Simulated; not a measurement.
# Vibrational spectrum of crystalline CdSe

CdSe in the cubic space group F4̄3m; a = 6.008 Å. Frequencies computed with LDA by linear response on a 4 × 4 × 4 mesh of wavevectors (a plane-wave cutoff of 420 eV and 12 × 12 × 12 k-points), at the computed lattice constants. Acoustic and optical branches have colours of their own. The density of states beside it is slightly smoothed.

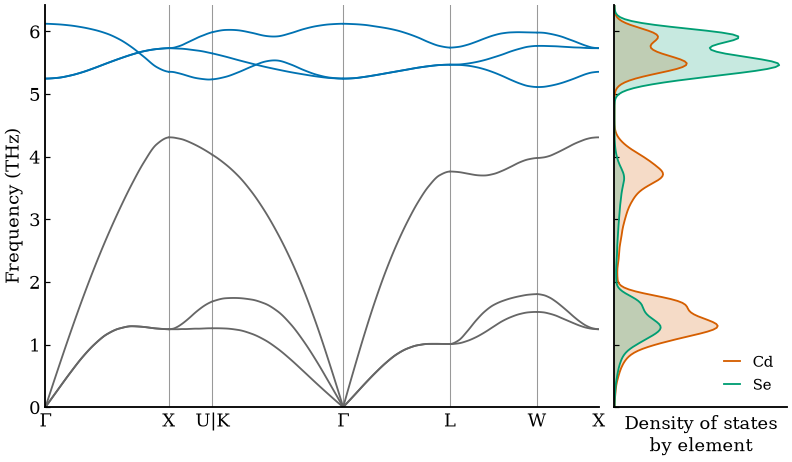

The highest frequency on these lines is 6.12 THz, at Γ. Between 4.31 and 5.11 THz there are no modes; this gap parts the acoustic from the optical branches. Cd has most of the kinetic energy under the gap (about 75 %), Se over it (about 75 %). Along Γ–X, for example, the two lowest branches coincide: they are the transverse acoustic pair, which reaches 1.24 THz at X. The LO–TO splitting is included. It puts the highest mode at Γ, approached from X, at 6.12 THz; without it all modes there would lie at 5.25 THz or below.

| point | frequencies (THz) |
| --- | --- |
| Γ | 0.00 (3×), 5.25 (2×), 6.12 |
| X | 1.24 (2×), 4.31, 5.35, 5.73 (2×) |
| U, K | 1.26, 1.69, 4.03, 5.23, 5.65, 5.99 |
| L | 1.01 (2×), 3.76, 5.47 (2×), 5.74 |
| W | 1.52, 1.80, 3.98, 5.11, 5.77, 5.98 |

Measured cost: 7.3 min on 4 threads of Arm Neoverse V2, shared host (DFPT phonons, LDA, CdSe, 2 atoms, k-mesh 12×12×12, cutoff 420 eV, q-mesh 4×4×4).
